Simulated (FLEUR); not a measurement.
## CsNiCl3: which magnetic order is lowest

Does CsNiCl3 prefer parallel or opposed moments?

Main program and level: FLEUR MaX-R8.1; PBE with U = 6 eV on Ni d; all-electron FLAPW, Dirac cores, scalar-relativistic bands.

## Step 1: Starting point

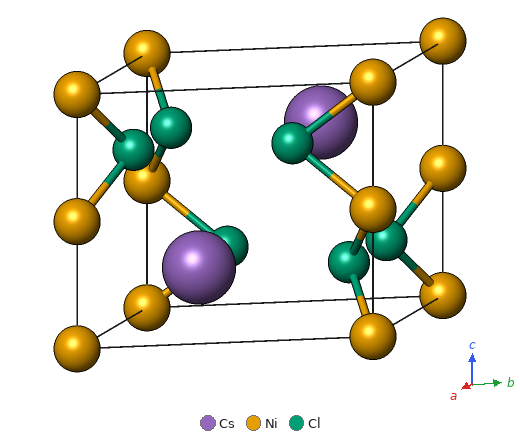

The starting structure, seen slightly off an axis (caesium purple, nickel orange, chlorine teal). Bonds to atoms that aren't drawn are left out. Some periodic images of atoms are drawn too.

As a file:

```xyz
10
Lattice="7.1185 0.0000 0.0000 -3.5593 6.1648 0.0000 0.0000 0.0000 5.9085" Properties=species:S:1:pos:R:3 pbc="T T T"
Cs    0.0000    4.1099    4.4314
Cs    3.5593    2.0549    1.4771
Ni    0.0000    0.0000    0.0000
Ni    0.0000    0.0000    2.9543
Cl    0.0000    1.9027    1.4771
Cl    5.4707    0.9514    4.4314
Cl    1.9115    5.2134    1.4771
Cl    3.5593    4.2621    4.4314
Cl   -1.9115    5.2134    1.4771
Cl    1.6478    0.9514    4.4314
```

## Step 2: Start 1: ferro ++

The parallel start is the test of whether parallel moments hold. The U counters the self-interaction that shrinks the moments of a localised shell.

inpgen writes inp.xml from crystal.txt; cutoffs, mixing, functional, smearing and local orbitals are then set in the file. The k list default-1 (kpts.xml, not shown) is a Γ-centred 4×4×4 mesh; where the ranks do not divide the number of points, some are split in two of half the weight.

File inp.xml:

```
<?xml version="1.0" encoding="UTF-8" standalone="no"?>
<fleurInput fleurInputVersion="0.39">
   <comment>
      CsNiCl3
   </comment>
   <calculationSetup>
      <cutoffs Kmax="4.29" Gmax="12.9" GmaxXC="12.9" numbands="0"/>
      <scfLoop itmax="120" minDistance="0.0001" maxIterBroyd="15" imix="Anderson" alpha="0.05" precondParam="0.0" spinf="2.0" sdNocoIR="T"/>
      <coreElectrons ctail="T" frcor="F" kcrel="0" coretail_lmax="0"/>
      <xcFunctional name="pbe" relativisticCorrections="F"/>
      <magnetism jspins="2"/>
      <soc l_soc="F" theta="0.0" phi="0.0" spav="F"/>
      <expertModes spex="0" secvar="F"/>
      <geometryOptimization l_f="F" forcealpha="1.0" forcemix="BFGS" epsdisp="0.00001" epsforce="0.00001"/>
      <ldaU l_linMix="F" mixParam="0.05" spinf="1.0"/>
   </calculationSetup>
   <cell>
      <bzIntegration valenceElectrons="96.0" mode="hist" fermiSmearingEnergy="0.00183747">
         <kPointListSelection listName="default-1"/>
         <xi:include xmlns:xi="http://www.w3.org/2001/XInclude" href="kpts.xml"> </xi:include>
      </bzIntegration>
      <xi:include xmlns:xi="http://www.w3.org/2001/XInclude" href="sym.xml"> </xi:include>
      <bulkLattice scale="1.0">
         <bravaisMatrix>
            <row-1>   13.4520154179273046     0.0000000000188973     0.0000000000000000</row-1>
            <row-2>   -6.7260077089636523    11.6497870840208186     0.0000000000000000</row-2>
            <row-3>    0.0000000000000000     0.0000000000000000    11.1654468071990998</row-3>
         </bravaisMatrix>
      </bulkLattice>
   </cell>
   <atomSpecies>
      <species name="Cesium (Cs)" element="Cs" atomicNumber="55">
         <mtSphere radius="2.8" gridPoints="925" logIncrement="0.014"/>
         <atomicCutoffs lmax="10" lnonsphr="8"/>
         <electronConfig flipSpins="F">
            <coreConfig>(1s1/2) (2s1/2) (2p1/2) (2p3/2) (3s1/2) (3p1/2) (3p3/2) (4s1/2) (3d3/2) (3d5/2) (4p1/2) (4p3/2) (4d3/2) (4d5/2)</coreConfig>
            <valenceConfig>(5s1/2) (5p1/2) (5p3/2) (6s1/2)</valenceConfig>
            <stateOccupation state="(6s1/2)" spinUp="0.500000" spinDown="0.500000"/>
         </electronConfig>
         <energyParameters s="6" p="6" d="5" f="4"/>
         <lo type="SCLO" l="0" n="5" eDeriv="0"/>
         <lo type="SCLO" l="1" n="5" eDeriv="0"/>
      </species>
      <species name="Nickel (Ni2.002" element="Ni" atomicNumber="28">
         <mtSphere radius="2.69" gridPoints="889" logIncrement="0.014"/>
         <atomicCutoffs lmax="10" lnonsphr="8"/>
         <electronConfig flipSpins="F">
            <coreConfig>(1s1/2) (2s1/2) (2p1/2) (2p3/2)</coreConfig>
            <valenceConfig>(3s1/2) (3p1/2) (3p3/2) (4s1/2) (3d3/2) (3d5/2)</valenceConfig>
            <stateOccupation state="(3d3/2)" spinUp="2.0" spinDown="1.2"/>
            <stateOccupation state="(3d5/2)" spinUp="3.0" spinDown="1.8"/>
         </electronConfig>
         <energyParameters s="4" p="4" d="3" f="4"/>
         <ldaU l="2" U="6.0" J="0.0" l_amf="F"/>
         <lo type="SCLO" l="0" n="3" eDeriv="0"/>
         <lo type="SCLO" l="1" n="3" eDeriv="0"/>
      </species>
      <species name="Chlorine (Cl)" element="Cl" atomicNumber="17">
         <mtSphere radius="1.75" gridPoints="579" logIncrement="0.02"/>
         <atomicCutoffs lmax="6" lnonsphr="4"/>
         <electronConfig flipSpins="F">
            <coreConfig>(1s1/2) (2s1/2) (2p1/2) (2p3/2)</coreConfig>
            <valenceConfig>(3s1/2) (3p1/2) (3p3/2)</valenceConfig>
            <stateOccupation state="(3p1/2)" spinUp="0.833333" spinDown="0.833333"/>
            <stateOccupation state="(3p3/2)" spinUp="1.666667" spinDown="1.666667"/>
         </electronConfig>
         <energyParameters s="3" p="3" d="3" f="4"/>
      </species>
   </atomSpecies>
   <atomGroups>
      <atomGroup species="Cesium (Cs)">
         <relPos label="                   1">1.000/3.000 -1.000/3.000 -1.000/4.000</relPos>
         <relPos label="                   2">-1.000/3.000 1.000/3.000 1.000/4.000</relPos>
         <force calculate="T" relaxXYZ="TTT"/>
      </atomGroup>
      <atomGroup species="Nickel (Ni2.002">
         <relPos label="                   3">.0000000000 .0000000000 .0000000000</relPos>
         <relPos label="                   4">.0000000000 .0000000000 1.000/2.000</relPos>
         <force calculate="T" relaxXYZ="TTT"/>
      </atomGroup>
      <atomGroup species="Chlorine (Cl)">
         <relPos label="                   5">.1543200000 .3086400000 1.000/4.000</relPos>
         <relPos label="                   6">-.1543200000 .1543200000 -1.000/4.000</relPos>
         <relPos label="                   7">-.3086400000 -.1543200000 1.000/4.000</relPos>
         <relPos label="                   8">-.1543200000 -.3086400000 -1.000/4.000</relPos>
         <relPos label="                   9">.1543200000 -.1543200000 1.000/4.000</relPos>
         <relPos label="                  10">.3086400000 .1543200000 -1.000/4.000</relPos>
         <force calculate="T" relaxXYZ="TTT"/>
      </atomGroup>
   </atomGroups>
   <output dos="F" band="F" slice="F">
      <bandDOS minEnergy="-.5*Htr" maxEnergy="0.5*Htr" sigma="0.015" storeEVData="T"/>
      <plotting iplot="0" polar="F">
         <plot TwoD="T" vec1="  1.0  0.0  0.0" vec2="  0.0  1.0  0.0" vec3="  0.0  0.0  1.0" zero="  0.0  0.0  0.0" file="plot"/>
      </plotting>
      <moessbauerParams electricFieldGradient="F" isomerShift="F" coreHyperfine="F" valenceHyperfine="F"/>
   </output>
</fleurInput>
```

File crystal.txt:

```
CsNiCl3
&input film=F cartesian=F /
7.11849999998  0.00000000001  0.00000000000
-3.55924999999  6.16480183682  0.00000000000
0.00000000000  0.00000000000  5.90850000000
1.8897261246
1.0 1.0 1.0

10
55 0.33333333333  0.66666666667  0.75000000000
55 0.66666666667  0.33333333333  0.25000000000
28 0.00000000000  0.00000000000  0.00000000000 : 2.002
28 0.00000000000  0.00000000000  0.50000000000 : 2.002
17 0.15432000000  0.30864000000  0.25000000000
17 0.84568000000  0.15432000000  0.75000000000
17 0.69136000000  0.84568000000  0.25000000000
17 0.84568000000  0.69136000000  0.75000000000
17 0.15432000000  0.84568000000  0.25000000000
17 0.30864000000  0.15432000000  0.75000000000

&kpt div1=4 div2=4 div3=4 gamma=T /
```

Launch:

```bash
$ OMP_NUM_THREADS=1 inpgen -f crystal.txt > inpgen.log  # inp.xml is then edited as shown
$ OMP_NUM_THREADS=1 mpirun -n 4 fleur_MPI > fleur.log
```

Log:

```text
Welcome to FLEUR        (www.flapw.de)
      MaX-Release 8.1          (www.max-centre.eu)

 ========== k-point set info ==========
 Selected k-point list: default-1
 k-point list type: mesh
 4 x 4 x 4
 Number of k points: 12

 ------------Calculation Setup---------------------------
 Number of MPI-tasks      :            4
 Number of PE/node        :            4
 Number of OMP-threads    :            1
 k-points in parallel     :            4
 pe's per k-point         :            1
 No of k-point loops      :            3
 Eigenvalue solver        :       lapack
 Number of basis functions:         2407
 Approximate size of matrices (H+S) per k-point:         0.086 GB
 --------------------------------------------------------
 no density matrix found ... skipping LDA+U
 Reset of history
 Iteration:     1   Distance:      12.51576440 me/bohr^3
 Iteration:     2   Distance:      12.51830505 me/bohr^3
 Iteration:     3   Distance:      11.99545253 me/bohr^3
 Iteration:     4   Distance:      10.03091406 me/bohr^3
 Iteration:     5   Distance:       3.66204477 me/bohr^3
 Iteration:     6   Distance:       2.36994769 me/bohr^3
 Iteration:     7   Distance:       0.66491250 me/bohr^3
 Iteration:     8   Distance:       0.77765259 me/bohr^3
 Iteration:     9   Distance:       0.57452635 me/bohr^3
 Iteration:    10   Distance:       0.26281159 me/bohr^3
 Iteration:    11   Distance:       0.09271206 me/bohr^3
 Iteration:    12   Distance:       0.09281674 me/bohr^3
 Iteration:    13   Distance:       0.09776476 me/bohr^3
 Iteration:    14   Distance:       0.07599186 me/bohr^3
 Iteration:    15   Distance:       0.06821020 me/bohr^3
 Iteration:    16   Distance:       0.02068950 me/bohr^3
 Iteration:    17   Distance:       0.01893265 me/bohr^3
 Iteration:    18   Distance:       0.01028611 me/bohr^3
 Iteration:    19   Distance:       0.00342942 me/bohr^3
 Iteration:    20   Distance:       0.00113717 me/bohr^3
 Iteration:    21   Distance:       0.00106521 me/bohr^3
 Iteration:    22   Distance:       0.00046906 me/bohr^3
 Iteration:    23   Distance:       0.00033789 me/bohr^3
 Iteration:    24   Distance:       0.00027683 me/bohr^3
 Iteration:    25   Distance:       0.00034636 me/bohr^3
 Iteration:    26   Distance:       0.00005350 me/bohr^3

 ********************************************************************
 Run finished successfully
 Stop message:
   all done
 ********************************************************************

--- out.xml (last complete iteration) ---
<iteration numberForCurrentRun="   26" overallNumber="   26">
         [... left out ...]
         <bandgap value="3.0919306691" units="eV"/>
         <sumValenceSingleParticleEnergies value="-49.1292277390" units="Htr"/>
         <FermiEnergy value="0.0991957084" units="Htr"/>
         <valenceDensity>
            <mtCharges spin="1">
               <mtCharge atomType="1" total="3.5150541" s="0.9526565" p="2.5419315" d="0.0168829" f="0.0031046"/>
               <mtCharge atomType="2" total="9.7042815" s="1.2492222" p="3.3216869" d="5.0528329" f="0.0572703"/>
               <mtCharge atomType="3" total="2.1096075" s="0.6732369" p="1.4310911" d="0.0048243" f="0.0003868"/>
            </mtCharges>
            <mtCharges spin="2">
               <mtCharge atomType="1" total="3.5123046" s="0.9524587" p="2.5403472" d="0.0160457" f="0.0029924"/>
               <mtCharge atomType="2" total="8.0283393" s="1.2432952" p="3.3191614" d="3.3876002" f="0.0562358"/>
               <mtCharge atomType="3" total="2.0433581" s="0.6698973" p="1.3690049" d="0.0040943" f="0.0003087"/>
            </mtCharges>
            <spinDependentCharge spin="1" total="50.0000000" interstitial="10.9036838" mtSpheres="39.0963162"/>
            <spinDependentCharge spin="2" total="46.0000000" interstitial="10.6585635" mtSpheres="35.3414365"/>
            <totalCharge value="96.0000000000"/>
         </valenceDensity>
         [... left out ...]
         <allElectronCharges>
            <spinDependentCharge spin="1" total="136.0000000" interstitial="10.9061337" mtSpheres="125.0938663"/>
            <spinDependentCharge spin="2" total="132.0000000" interstitial="10.6610101" mtSpheres="121.3389899"/>
            <totalCharge value="267.9999999333"/>
         </allElectronCharges>
         <magneticMomentsInMTSpheres units="muBohr">
            <globalMagMoment atomType="1" vec="0.00000   0.00000   0.00275"/>
            <localMagMoment atomType="1" vec="0.00000   0.00000   0.00275"/>
            <globalMagMoment atomType="2" vec="0.00000   0.00000   1.67594"/>
            <localMagMoment atomType="2" vec="0.00000   0.00000   1.67594"/>
            <globalMagMoment atomType="3" vec="0.00000   0.00000   0.06625"/>
            <localMagMoment atomType="3" vec="0.00000   0.00000   0.06625"/>
         </magneticMomentsInMTSpheres>
         <moessbauerParams unitsHFF="kG" unitsIS="e/bohr^3" unitsEFG="Htr/bohr^2">
         </moessbauerParams>
         <totalEnergy value="   -21391.6069964754" units="Htr">
            <sumOfEigenvalues value="   -12871.2447644776">
               <coreElectrons value="-12822.1155367386"/>
               <valenceElectrons value="-49.1292277390"/>
            </sumOfEigenvalues>
            <densityCoulombPotentialIntegral value="-34448.5110344868"/>
            <densityEffectivePotentialIntegral value="-35336.0674611627"/>
            <chargeDenXCDenIntegral value="-682.0591985094"/>
            <FockExchangeEnergyValence value="0.0000000000"/>
            <FockExchangeEnergyCore value="0.0000000000"/>
            <atomTypeDependentContributions atomType="1">
               <electronNucleiInteractionDifferentMTs value="18917.1128607299"/>
               <MadelungTerm value="-47.7117919697"/>
            </atomTypeDependentContributions>
            <atomTypeDependentContributions atomType="2">
               <electronNucleiInteractionDifferentMTs value="3655.5987914697"/>
               <MadelungTerm value="-8.4901409822"/>
            </atomTypeDependentContributions>
            <atomTypeDependentContributions atomType="3">
               <electronNucleiInteractionDifferentMTs value="3241.7050372366"/>
               <MadelungTerm value="-81.2861068974"/>
            </atomTypeDependentContributions>
            <dftUCorrection value="-1.7897518779"/>
            <tkbTimesEntropy value="0.0000000000"/>
            <freeEnergy value="-21391.6069964754"/>
            <extrapolationTo0K value="-21391.6069964754"/>
         </totalEnergy>
         <ldaUDensityMatrix>
            <densityMatrixFor spin="1" atomType="2" uIndex="1" l="2" U="6.00000000" J="0.00000000">
               (+1.00437,+0.00000) (+0.00000,+0.00000) (+0.00000,+0.00000) (+0.00000,+0.02402) (+0.00000,+0.00000)
               (+0.00000,+0.00000) (+1.02648,+0.00000) (+0.00000,+0.00000) (+0.00000,+0.00000) (+0.00000,-0.02402)
               (+0.00000,+0.00000) (+0.00000,+0.00000) (+0.99115,+0.00000) (+0.00000,+0.00000) (+0.00000,+0.00000)
               (+0.00000,-0.02402) (+0.00000,+0.00000) (+0.00000,+0.00000) (+1.02648,+0.00000) (+0.00000,+0.00000)
               (+0.00000,+0.00000) (+0.00000,+0.02402) (+0.00000,+0.00000) (+0.00000,+0.00000) (+1.00437,+0.00000)
            </densityMatrixFor>
            <densityMatrixFor spin="2" atomType="2" uIndex="1" l="2" U="6.00000000" J="0.00000000">
               (+0.72550,+0.00000) (+0.00000,+0.00000) (+0.00000,+0.00000) (+0.00000,-0.36377) (+0.00000,+0.00000)
               (+0.00000,+0.00000) (+0.47461,+0.00000) (+0.00000,+0.00000) (+0.00000,+0.00000) (+0.00000,+0.36377)
               (+0.00000,+0.00000) (+0.00000,+0.00000) (+0.98738,+0.00000) (+0.00000,+0.00000) (+0.00000,+0.00000)
               (+0.00000,+0.36377) (+0.00000,+0.00000) (+0.00000,+0.00000) (+0.47461,+0.00000) (+0.00000,+0.00000)
               (+0.00000,+0.00000) (+0.00000,-0.36377) (+0.00000,+0.00000) (+0.00000,+0.00000) (+0.72550,+0.00000)
            </densityMatrixFor>
         </ldaUDensityMatrix>
         <ldaUDensityMatrixConvergence>
            <distance spin="1" distance="0.000000"/>
            <distance spin="2" distance="0.000002"/>
         </ldaUDensityMatrixConvergence>
         <densityConvergence units="me/bohr^3">
            <chargeDensity spin="1" distance="0.0000376552"/>
            <chargeDensity spin="2" distance="0.0000253085"/>
            <overallChargeDensity distance="0.0000535002"/>
            <spinDensity distance="0.0000354203"/>
         </densityConvergence>
      </iteration>
```

Run time: 15 min. Hardware: 4 MPI ranks of Arm Neoverse V1, shared host; peak memory 1.1 GiB.

Spin moment in the muffin-tin sphere by atom:

```
atom  spin moment in the muffin-tin sphere (μB)
 Cs1                                       0.00
 Cs2                                       0.00
 Ni3                                       1.68
 Ni4                                       1.68
 Cl5                                       0.07
 Cl6                                       0.07
 Cl7                                       0.07
 Cl8                                       0.07
 Cl9                                       0.07
Cl10                                       0.07
```

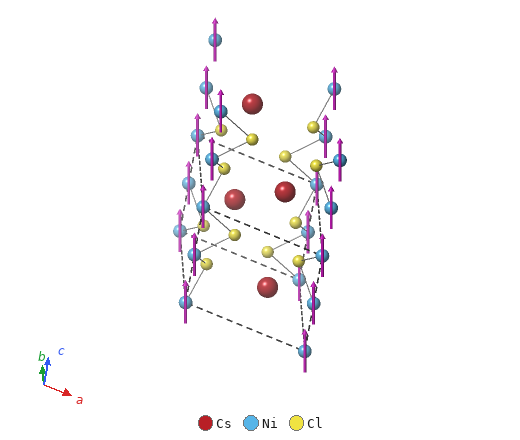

Spin moment in the muffin-tin sphere as arrows, the longest 1.68 μB. Up and down stand for the sign. Arrows give size and sign along the axis of quantisation, drawn up and down the page. Bonds to atoms that aren't drawn are left out. 1×1×2 cells are drawn. Some periodic images of atoms are drawn too.

Read from the output:

```
free energy                                                       : -582095.2804 eV
program's band gap on this mesh (in a metal only a level spacing) : 3.092 eV
magnetization                                                     : 4 μB
final state                                                       : ferromagnetic
```

After 26 cycles the largest moment stands at 1.68 μB.

(Part 1 of 2 ends here.)

[Logs and program files are shortened in this print: banners, set-up blocks, solver, clock and traceback lines can be left out without a mark of their own.]

[Logs are printed without paths, hosts, clocks, repeated set-up lines and the standing remarks that a program may print on its own settings, such as how far it seeks lower states.]

[Hosts, paths, dates, database ids (printed as entryN), source tags and the programs' standing remarks are cut or masked in the printed files.]

[Where a cell is said to come from a database of computed structures, the database is the Materials Project.]
